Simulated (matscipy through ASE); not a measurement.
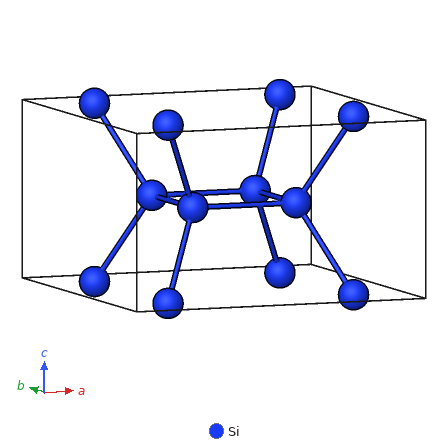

System: Si, space group I4/mmm (No. 139). The picture shows the conventional cell.

Starting cell:
```xyz
4
Lattice="-3.3254 3.3254 1.9224 3.3254 -3.3254 1.9224 3.3254 3.3254 -1.9224" Properties=species:S:1:pos:R:3 pbc="T T T"
Si   -2.1363    2.1363    1.9224
Si    2.1363   -2.1363    1.9224
Si    2.1363    2.1363    1.9224
Si    1.1892    1.1892    0.0000
```

Computed with matscipy through ASE ASE 3.29.0, matscipy 1.3.0: interatomic potential or force field; energies at scaled volumes of the given cell, shape and fractions fixed unless a setting frees them, counted from the fit's minimum, third-order Birch-Murnaghan fit.

```json
{"setting": "method", "value": "Tersoff-Brenner"}
{"setting": "potentials", "value": "Erhart_PRB_71_035211_SiC"}
```

Predict the energy against volume. The volume takes the values 19.98, 20.41, 20.83, 21.26, 21.68, 22.11, 22.53 Å³/atom.

A third-order Birch–Murnaghan fit gives V0 = 21.46 Å³/atom, B0 = 89.3 GPa and B′ = 4.4. The energy is 32.21 meV/atom at volume 19.98 Å³/atom and 13.74 meV/atom at 22.53 Å³/atom; the lowest computed point is at volume 21.26 Å³/atom (0.53 meV/atom), and no other minimum shows.

```csv
volume (Å³/atom),energy (meV/atom)
19.98,32.21
20.41,15.72
20.83,5.37
21.26,0.53
21.68,0.64
22.11,5.20
22.53,13.74
```

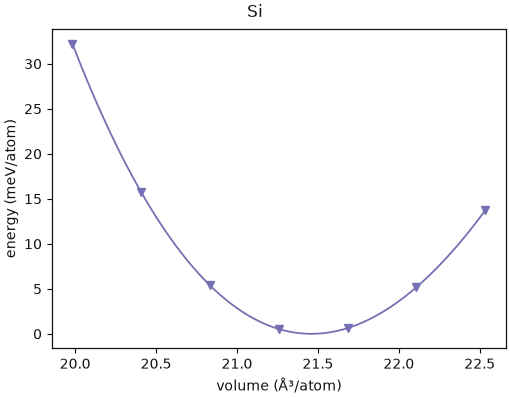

Note: shape and atomic fractions are frozen while scaling, which makes layered, chain and framework solids too stiff.

The run behind this took 0.83 s (wall time) on one thread of Arm Neoverse V2. The host was shared with other jobs, which can slow a run.
